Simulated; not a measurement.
## GaN: single-point calculation

System: GaN (8 atoms in the cell).
Method: DFT PBEsol, scalar-relativistic, plane waves, PAW, no spin polarisation.

The structure derives from a Materials Project entry. It belongs to a series of runs on one base structure; here: all atoms moved at random (sigma 0.1 A a component), cell strained at random (sigma 0.05). Figures and captions count atoms from 1; the log counts them from 0 in places.

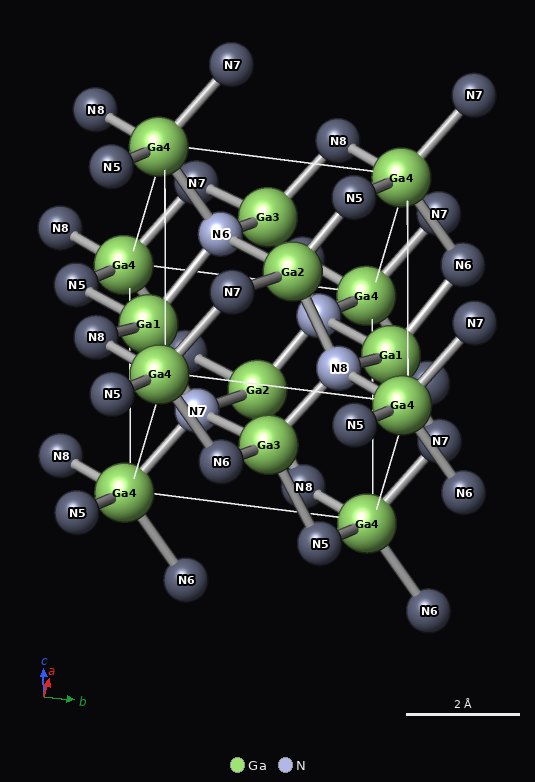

**Figure 1.** The structure (ball-and-stick view of the cell of the calculation, set on other vectors, seen at an oblique angle; neighbours outside the cell are drawn fainter; atoms are numbered from 1 in the order of the input).

**Summary**

- outcome: converged
- space group (tolerance 0.01 Å): P1 (1)
- electrons treated: 72
- free energy: −16487.4845 eV
- Fermi energy: 10.899 eV
- gap on the k-point mesh: 1.28 eV
- pressure: 13.87 GPa
- largest force (length of the vector): 7.714 eV/Å
- hardware: 1 thread of Intel Xeon @ 2.70GHz, 189 GiB of memory available, shared host
- wall time: 10 s
- peak memory: 0.35 GiB

**Notes**

Warnings of the run: the cutoff is below the recommended one.

**Input**
```yaml
crystal:
  lattice:
    - [4.3816418914, -0.0646500512, 0.1037286167]
    - [0.0646500512, -4.3363839624, -0.0412631976]
    - [-0.1037286167, -0.0412631976, -4.6893064256]
  atoms:
    - { symbol: Ga, position: [0.0030701996, 0.4981992938, 0.4710924732] }
    - { symbol: Ga, position: [0.5256063914, -0.0017439331, 0.5135549834] }
    - { symbol: Ga, position: [0.4945518202, 0.4794234618, -0.0020361171] }
    - { symbol: Ga, position: [-0.0218242466, 0.0193382269, -0.0016809056] }
    - { symbol: "N", position: [0.7461241565, 0.7713341725, 0.7503376424] }
    - { symbol: "N", position: [0.267737762, 0.2698198763, 0.7838818307] }
    - { symbol: "N", position: [0.2384009162, 0.7426151811, 0.2507587537] }
    - { symbol: "N", position: [0.7463330007, 0.2210137209, 0.2340913394] }
basis:
  ecutwfc: 300.0
kpoints:
  mp_grid: { grid: [4, 4, 4] }
hamiltonian:
  xc: pbesol
scf:
  occupations: { method: gaussian, width: 0.05 }
output:
  forces: true
  stress: true
  eigenvalues: true
```

Command:
```bash
dft run input.yaml --threads 1 --pin off --max-ram 2560MiB --backend cpu --events-out ev --progress --plain --runs-dir out
```

**Output**
```
Warning: basis.ecutwfc = 300 eV is below the records' recommended 420 eV, and the density's cutoff is lower with it unless basis.ecutrho_ratio is high enough to keep the records' density cutoff: compare with a run at a higher cutoff
Engine: dft, x86_64-unknown-linux-gnu
Pseudopotentials: kind: paw
Pseudopotential: Ga, paw, valence charge 13, recommended cutoff 420 eV (normal), Ga.paw
Pseudopotential: N, paw, valence charge 5, recommended cutoff 420 eV (normal), N.paw
Functional definition: PBEsol
  exchange = pbesol_x
  correlation = pbesol_c
Crystal: 8 atoms, lattice volume = 89.025 Å³
Basis set: ecut = 300 eV, 1047 PW (Γ), exchange–correlation on 50×50×54 points (8 copies of the dense FFT grid, shifted against one another)
Bands: 44, of which v1, the nominal top of the filled ones, is band 36 counted from 1 (35 counted from 0)
Symmetry: 1 space group operations
Space group: P1 (ITA 1), of the structure as read, at distance tolerance 4.5e-5 Å
k-points: 36 of 64 (time reversal used)
Non-local potential: Ga, projectors of the file, l = 0: 2, l = 1: 2, l = 2: 3, l = 3: 1
Non-local potential: N, projectors of the file, l = 0: 2, l = 1: 2, l = 2: 1
PAW form: soft (Blöchl's): semilocal exchange-correlation on the pseudo side does not see the compensation charge
PAW frozen core: Ga, regenerated for the run's functional, and the local potential with it (the file was generated under x = pbe(κ = 0.804, μ = 0.2195149727645171), c = pbe(β = 0.06672455060314922))
PAW frozen core: N, regenerated for the run's functional, and the local potential with it (the file was generated under x = pbe(κ = 0.804, μ = 0.2195149727645171), c = pbe(β = 0.06672455060314922))
PAW one-centre angular grid: Ga, 590 points (default); XC on 64 Gauss nodes
PAW one-centre angular grid: N, 110 points (default); XC on 64 Gauss nodes
Initial density: superposition of atomic densities (neutral atoms: chi_scale 0, normalization atom), corrected by the library's trained network
Initial wavefunctions: pseudopotential atomic-orbital guess
Functional: x = pbesol(κ = 0.804, μ = 0.12345679012345678), c = pbesol(β = 0.046)
SCF iter   1: F=—  HF=-16487.572613 eV  |F-HF|=—  |Δ(HF+E_count)|=         —  Δρ=1.88e-2  dr2=2.29e-1  ethr=1.77e-3  ⟨swp⟩=6.4  Hψ=5841  notcnv=0  defer=4
preconditioner: auto → Resta (q_TF=auto, 2.633 Å⁻¹)  ε∞=5.1  [insulator: Δε(μ)=1.161 eV  Ē_g=16.504 eV  σ=0.050 eV  W_gap=1.00  n_scr=26 (ndim 8)  ℏωp=33.4 eV  f_vac=0.001  D(μ)=0.00/eV (n_scr^D=0)  ε∞_Penn≈5.1]
SCF iter   2: F=—  HF=-16487.481697 eV  |F-HF|=—  |Δ(HF+E_count)|=   9.09e-2  Δρ=4.88e-3  dr2=7.20e-3  ethr=3.18e-4  ⟨swp⟩=2.0  Hψ=3335  notcnv=0  defer=98
SCF iter   3: F=—  HF=-16487.483873 eV  |F-HF|=—  |Δ(HF+E_count)|=   2.18e-3  Δρ=2.27e-3  dr2=1.28e-3  ethr=9.99e-6  ⟨swp⟩=2.0  Hψ=1918  notcnv=0  defer=62
automatic band count: iteration 3 solves 43 bands in place of 44: the levels show a gap, and the empty bands left out lie too high to hold charge; the band table lists the bands solved (type scf.n_extra_bands for more)
SCF iter   4: F=—  HF=-16487.484674 eV  |F-HF|=—  |Δ(HF+E_count)|=   8.01e-4  Δρ=7.97e-4  dr2=3.65e-4  ethr=1.78e-6  ⟨swp⟩=2.0  Hψ=2617  notcnv=0  defer=62
SCF iter   5: F=—  HF=-16487.484498 eV  |F-HF|=—  |Δ(HF+E_count)|=   1.76e-4  Δρ=1.09e-4  dr2=7.87e-6  ethr=5.07e-7  ⟨swp⟩=2.0  Hψ=2775  notcnv=0  defer=62
SCF iter   6: F=—  HF=-16487.484550 eV  |F-HF|=—  |Δ(HF+E_count)|=   5.16e-5  Δρ=3.64e-5  dr2=1.14e-6  ethr=1.09e-8  ⟨swp⟩=2.0  Hψ=2782  notcnv=0  defer=62
SCF iter   7: F=—  HF=-16487.484550 eV  |F-HF|=—  |Δ(HF+E_count)|=   1.92e-8  Δρ=1.74e-5  dr2=2.84e-7  ethr=1.59e-9  ⟨swp⟩=2.0  Hψ=2782  notcnv=0  defer=62
SCF iter   8: F=-16487.484550 eV  HF=-16487.484550 eV  |F-HF|=1.84e-9  |Δ(HF+E_count)|=   9.38e-9  Δρ=5.09e-6  dr2=2.68e-8  ethr=1.39e-10  ⟨swp⟩=8.3  Hψ=5351  notcnv=0
SCF 1 converged in 8 iterations: F = -16487.484550 eV  dr2 = 2.68e-8
  greatest PAW one-centre occupation: 0.995 electrons in one spin orbital (limit 2), on the Ga atom at site 1 (counted from 0), in its partial waves of l = 2
```

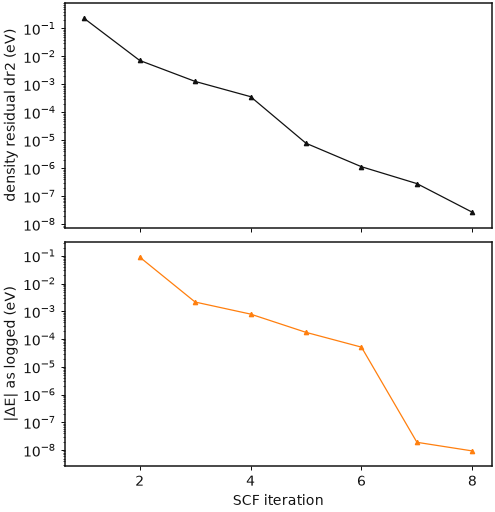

**Figure 2.** Convergence of the self-consistent field: density residual dr2 and size of the energy change against the SCF iteration. The residual falls at every step.

```
SCF converged after 8 iterations
Free energy (F): -16487.484550 eV
Harris-Foulkes:  -16487.484550 eV  (|F-HF|=1.84e-9)
Internal energy: -16487.484550 eV  (E = F + TS)
E sigma→0 (E₀):  -16487.484550 eV
Fermi energy:    10.899167 eV
--- Per-component energies (eV) ---
  E_band       = -17.805304
  E_kinetic    = 998.636006
  E_local      = -7790.362003  (includes V_loc(G=0)·N_el)
  E_nonlocal   = 1908.809567
  E_hartree    = 3585.702895
  E_xc         = -515.025140
  E_vxc        = -540.789956  (∫ρ·V_xc dr)
  E_paw        = -8310.654891  (= ΣΔE_a)
  E_vpaw       = -1765.513879  (= ΣTr[D̂ρ^β])
  E_aug_tail   = 0.002490  (compensation charges beyond the density's cutoff)
  E_ewald      = -6368.157780
  E_core_change = 3.564307  (= ΣΔE_core)
  E_smearing   = -0.000000  (= −TS)
  E_closure    = 0.000000  (closes the sum)
  Σ components = -16487.484550   (vs F -16487.484550, Δ=0.00e0)
--- Forces (eV/Å), atoms counted from 1 ---
  atom   1  Ga    -0.29689918     0.36163434    -2.29264814
  atom   2  Ga    -4.11853639    -1.67548834     2.60776560
  atom   3  Ga     2.09500166    -5.11808402    -2.48947913
  atom   4  Ga     3.46197992     2.13896445     1.55343027
  atom   5  N      2.15824131     4.08826297    -1.76816494
  atom   6  N     -4.17652095     3.64767557     5.36323838
  atom   7  N      1.56373564    -1.06787505     0.38684504
  atom   8  N     -0.68700253    -2.37504910    -3.36097128
  max |Σ_I F_I| component: 4.08e-5 eV/Å
--- Stress (GPa, compression-positive) ---
       16.917363       4.526817     -12.284771
        4.526817      16.018836      -0.590261
      -12.284771      -0.590261       8.687989
  P = ⅓ Tr σ = 13.8747 GPa (138.747 kbar)
--- Band table (eV; the first three rows and the last of 36) ---
  k-point 0: bands = ["-6.6150", "-5.6432", "-5.4429", "-5.0585", "-3.9210", "-3.8603", "-3.8365", "-3.8126", "-3.7679", "-3.7451", "-3.5993", "-3.5790", "-3.5674", "-3.5425", "-3.5019", "-3.4922", "-3.4568", "-3.4284", "-3.3866", "-3.3484", "-3.3385", "-1.8219", "-1.5287", "-1.4335", "3.0912", "3.7437", "4.1755", "6.4943", "6.8123", "7.0656", "7.1632", "7.3069", "7.8255", "9.7044", "9.9040", "10.2584", "11.5400", "12.7764", "12.9355", "13.9888", "15.6979", "16.7098", "17.3790"]
  k-point 1: bands = ["-6.4370", "-5.7020", "-5.4386", "-5.0585", "-3.8806", "-3.8304", "-3.8039", "-3.7905", "-3.7388", "-3.7144", "-3.6370", "-3.6020", "-3.5834", "-3.5659", "-3.5310", "-3.5238", "-3.4873", "-3.4533", "-3.3919", "-3.3532", "-3.3465", "-2.4566", "-1.3986", "-1.2870", "3.7738", "4.1246", "4.3508", "6.0924", "6.4352", "6.6015", "6.8488", "7.5894", "8.0718", "8.4321", "9.4308", "9.8501", "12.8522", "13.5799", "13.8662", "14.6897", "16.5063", "17.4125", "17.7246"]
  k-point 2: bands = ["-6.1637", "-5.8438", "-5.4349", "-5.0605", "-3.8175", "-3.7914", "-3.7685", "-3.7417", "-3.7052", "-3.6997", "-3.6703", "-3.6375", "-3.6074", "-3.5775", "-3.5557", "-3.5513", "-3.5158", "-3.4050", "-3.3665", "-3.3541", "-3.3517", "-3.1564", "-1.2691", "-1.1668", "3.9547", "4.4738", "5.5807", "5.9069", "6.0077", "6.1682", "6.3994", "6.8095", "8.3617", "8.6035", "8.6554", "9.1820", "14.1043", "14.1722", "15.2422", "15.9598", "17.0820", "17.6976", "17.8389"]
  k-point 35: bands = ["-6.0392", "-5.6471", "-5.5934", "-5.0991", "-3.8513", "-3.8252", "-3.8014", "-3.7668", "-3.7561", "-3.7448", "-3.7188", "-3.6903", "-3.5420", "-3.5267", "-3.4835", "-3.4691", "-3.4237", "-3.3839", "-3.3611", "-3.3325", "-2.2712", "-2.0950", "-1.9927", "-1.8780", "2.3205", "2.5517", "2.6573", "3.2377", "8.0862", "8.5074", "8.5706", "8.8227", "8.9667", "9.3139", "9.3995", "9.7033", "13.8791", "14.2439", "14.5558", "14.8985", "17.8501", "18.0584", "18.7423"]
```

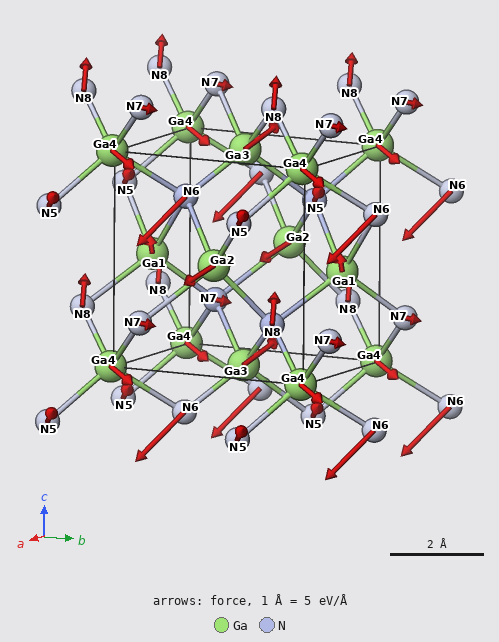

**Figure 3.** Forces on the atoms as red arrows (ball-and-stick view of the cell of the calculation, set on other vectors, seen slightly off an axis; neighbours outside the cell are drawn fainter; atoms are numbered from 1 in the order of the input). The largest act on N6 (7.71 eV/Å); Ga3 (6.06 eV/Å); Ga2 (5.15 eV/Å); N5 (4.95 eV/Å), among others. The geometry is not a stationary point of this energy.

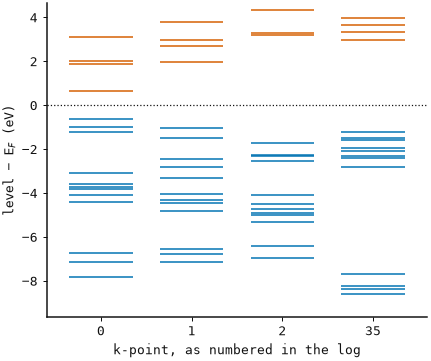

**Figure 4.** Kohn–Sham levels near the Fermi level (dotted) at the few k-points that the log prints; levels within 0.02 eV of each other stand side by side. Among these points the highest filled and lowest empty levels are 1.28 eV apart, which is the gap on the mesh.
